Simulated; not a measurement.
CaZn₂P₂. A set of calculations on one system.

Space group P-3m1.

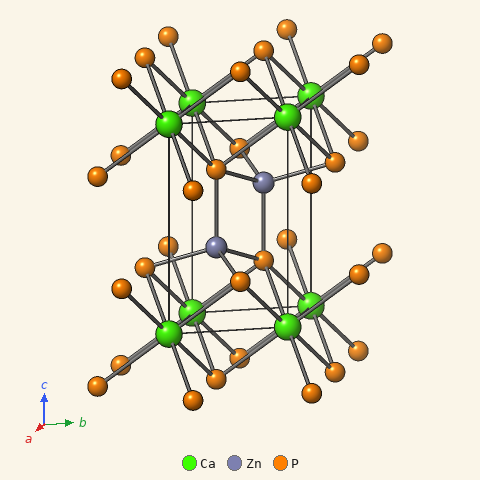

The conventional cell.

```
CELL_PARAMETERS angstrom
4.03800 0.00000 0.00000
-2.01900 3.49701 0.00000
0.00000 0.00000 6.83600
ATOMIC_POSITIONS crystal
Ca 0.00000 0.00000 0.00000
Zn 0.33333 0.66667 0.63180
Zn 0.66667 0.33333 0.36820
P 0.33333 0.66667 0.26060
P 0.66667 0.33333 0.73940
```

Method: DFT PBE, scalar-relativistic, plane waves, PAW.

Core electrons are frozen (PAW), so the maps are meaningful between the atoms, not at the nuclei.

Part 1: Bonding charge

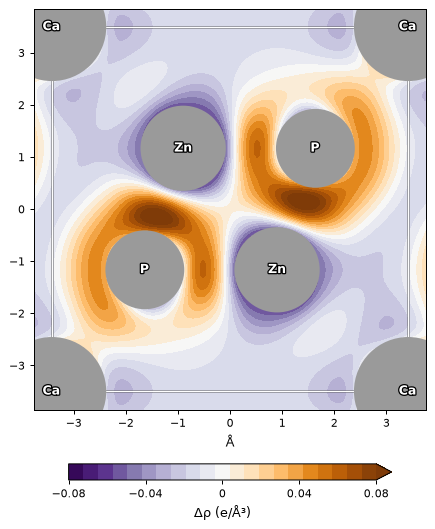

Density of the crystal less the sum of free-atom densities: a map on the (110) plane of the conventional cell, with grey discs over the atomic cores. Cores are masked to 1.0 Å (Ca), 0.8 Å (Zn) and 0.8 Å (P).

Read the map: where is density gained and where lost?

P–Zn (2.44 Å): Δρ is +0.08 e/Å³ at the midpoint, with a peak of 0.09 e/Å³ 1.0 Å from P: bond charge of a polar bond.
- Ca–P (2.93 Å): Δρ is +0.02 e/Å³ at the midpoint.
- Zn–Zn (2.95 Å): Δρ is +0.005 e/Å³ at the midpoint.
- Ca–Zn (3.43 Å): Δρ is −0.011 e/Å³ at the midpoint.
- Over the whole cell, outside the masked cores, the largest gain, 0.09 e/Å³, lies 1.1 Å from a phosphorus nucleus and 1.4 Å from a zinc one, and the largest loss lies at the edge of the masked core of Zn.
- In all about 0.21 e an atom is rearranged against the free atoms.
- Bader charges: Ca +1.40, Zn +0.57 and P −1.27 e.

Part 2: One group of states

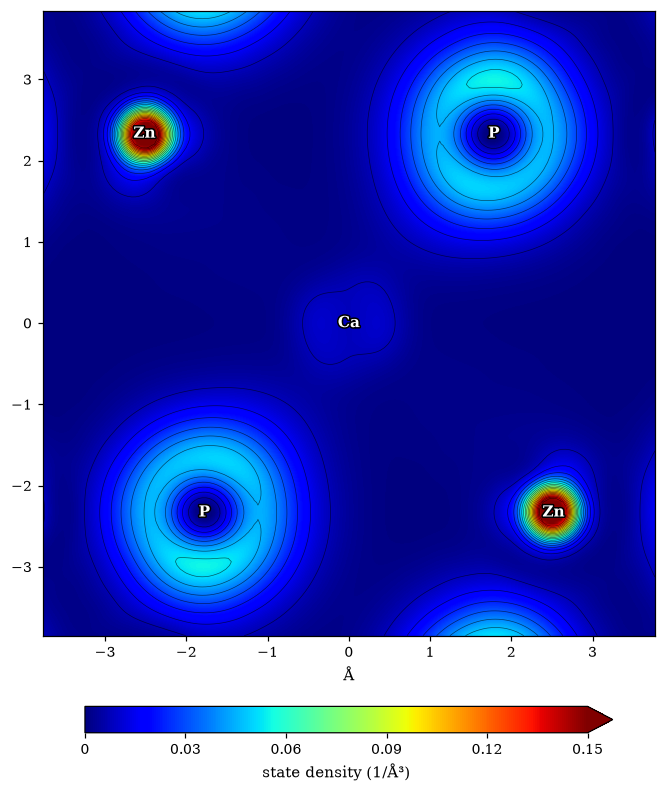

Density of the Kohn–Sham states from −0.6 to 0.0 eV about the valence-band maximum (the top of the valence band), scaled to one electron a cell: a map on the (110) plane of the conventional cell.

What is the character of these states?

Löwdin projections on the PAW files' atomic orbitals give P 3p (95 %).
In space (atomic cells sized by Bader volumes) the density divides as P about 80 %, Zn about 15 % and Ca little.

Part 3: Moving an atom

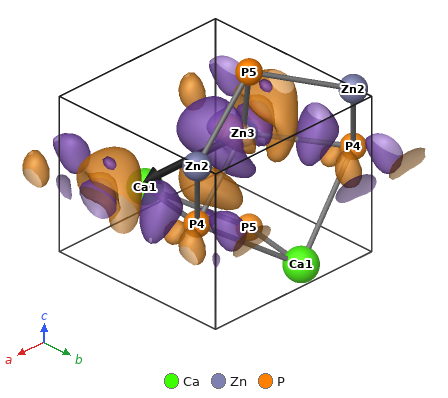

Zn3 was moved by 0.15 Å along [1 0 0] in the axes of the cell drawn (arrow, not to scale). Change of the density less the rigid motion of the neutral atom's own density: orange surfaces at +0.004 and purple ones at −0.004 e/Å³, in the cell of the calculation (origin moved) seen along [111].

Describe the electronic response.

About 0.06 e is rearranged in the cell. Outside the cores the largest gain lies at the edge of the masked core of Zn, and the largest loss lies there too, on other sides.

What restoring force does the calculation give for this move?

The force on it changes by 0.77 eV/Å along the move, against it: a stiffness of about 5.1 eV/Å² for this sublattice shift.

Part 4: Change of volume

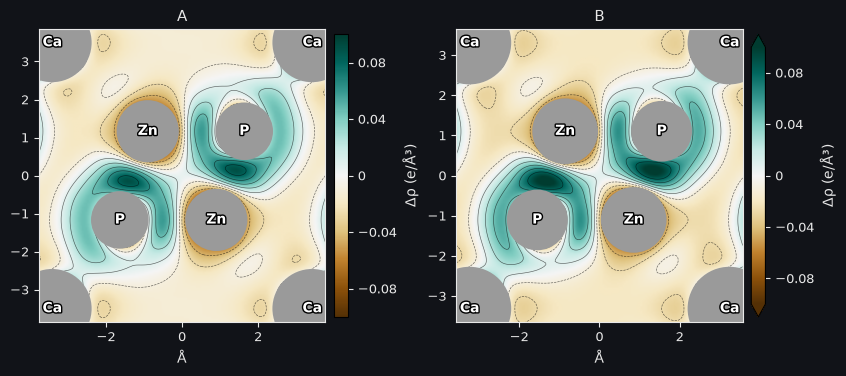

CaZn₂P₂: deformation density on the (110) plane of the conventional cell at two volumes, with the same fractional coordinates and one colour scale. Grey discs cover the cores.

Which panel is the larger cell, by how much, and what changes?

A is the larger cell: B has 85 % of the volume of A. From A to B, P–Zn goes from 2.44 to 2.32 Å, and Δρ at its midpoint from +0.08 to +0.09 e/Å³. From A to B, Ca–P goes from 2.93 to 2.78 Å, and Δρ at its midpoint from +0.02 to +0.03 e/Å³. The pressure is 0 GPa in A and 17 GPa in B. Bader charges in A: Ca +1.40, Zn +0.57 and P −1.27 e; in B: Ca +1.33, Zn +0.54 and P −1.20 e. The rearranged charge is 0.21 e an atom in A and 0.20 e in B. The scaled cell isn't relaxed: forces reach 0.6 eV/Å.

Part 5: Taking out a sublattice

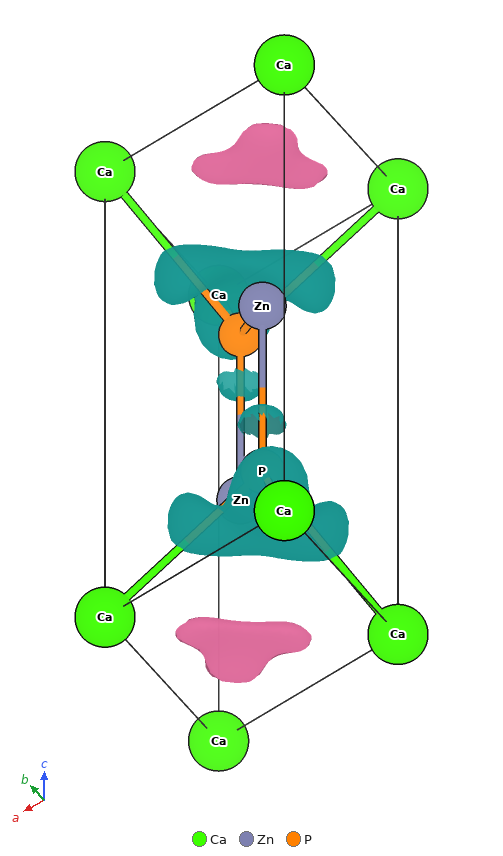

Density of the crystal less the densities of its Ca sublattice and of the rest (Zn and P), each computed alone with the atoms in place (the rest with spin, the Ca sublattice without): teal surfaces at +0.03 and pink ones at −0.03 e/Å³, in the conventional cell seen at an oblique angle (the regions close to the nuclei are left out). Cores are masked to 1.0 Å (Ca), 0.8 Å (Zn) and 0.8 Å (P).

What does the difference density show?

Over the whole cell, outside the masked cores, the largest gain, 0.05 e/Å³, lies 1.1 Å from a phosphorus nucleus, and the largest loss, 0.03 e/Å³, lies 1.9 Å from a calcium nucleus and 2.2 Å from a zinc one. About 0.5 e is rearranged for each Ca atom. By Bader's partition Ca carries +1.40 e, so it gives electrons to the rest.

How much energy binds the Ca sublattice to the rest, with both frozen?

E(crystal) − E(Ca sublattice) − E(rest) is −5.4 eV for each Ca atom (negative: bound). The references are the frozen sublattices, not the elements, so this isn't a formation energy. A moment in a sublattice run without spin would make it less negative.

Part 6: Putting it together

Charge passes from Ca (Pauling electronegativity 1.00, the largest loss an atom) to P (2.19, the largest gain), the direction that the scale predicts; the Bader charges fall short of whole formal charges, as they usually do. The two pressures give a mean stiffness −ΔP/Δln V of about 101 GPa over this range, with the atoms held at their fractional positions.

Cost: 6 timed runs behind this needed 4.7 to 96 s of wall time each (median 43 s), on 2 threads of Arm Neoverse N1. Launch command: `dft run input.yaml --threads 2 --pin off --max-ram 4096MiB --backend cpu --events-out ev --progress --plain --runs-dir out`. The hosts were shared, and the program was a development build.
